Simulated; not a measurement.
# Structure of GeBr₄

GeBr₄ (space group P2₁/c, No. 14); a = 10.547 Å, b = 6.776 Å, c = 10.758 Å and β = 103.6°. Cell and atoms were relaxed with PBEsol.

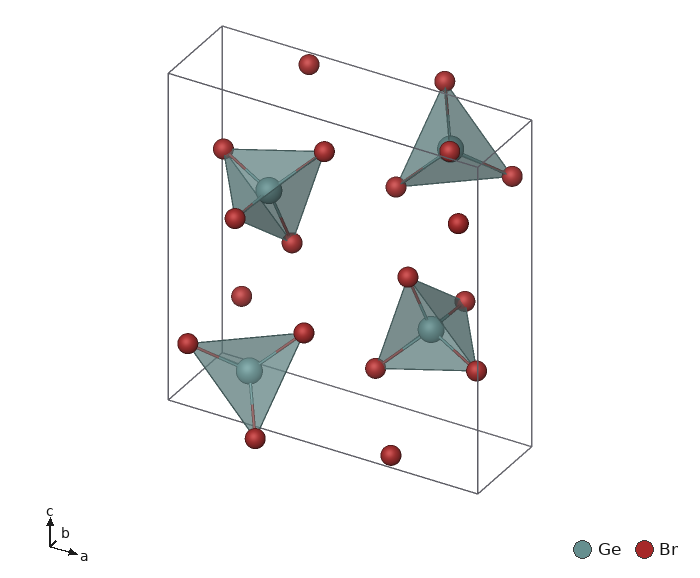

The Ge atoms sit inside the shaded polyhedra. Thin lines mark the conventional cell. Atoms beyond the cell are drawn where they complete the neighbours of those inside.

Around each Ge lie four Br, at the corners of a regular tetrahedron, 2.29 Å away. No two GeBr₄ tetrahedra have an atom in common. Each Br is bound to one Ge. The bonds drawn end within small groups of atoms, which aren't bound to one another.

With 4 formula units in a cell of 747.3 Å³ the density is 3.49 g/cm³. Whether GeBr₄ takes this structure at room conditions isn't tested here.

Measured cost: 1.8 min on 4 threads of AMD EPYC 7R13 (Zen 3), shared host (cell relaxation, PBEsol, GeBr4, 20 atoms, k-mesh 3×4×3, cutoff 420 eV).
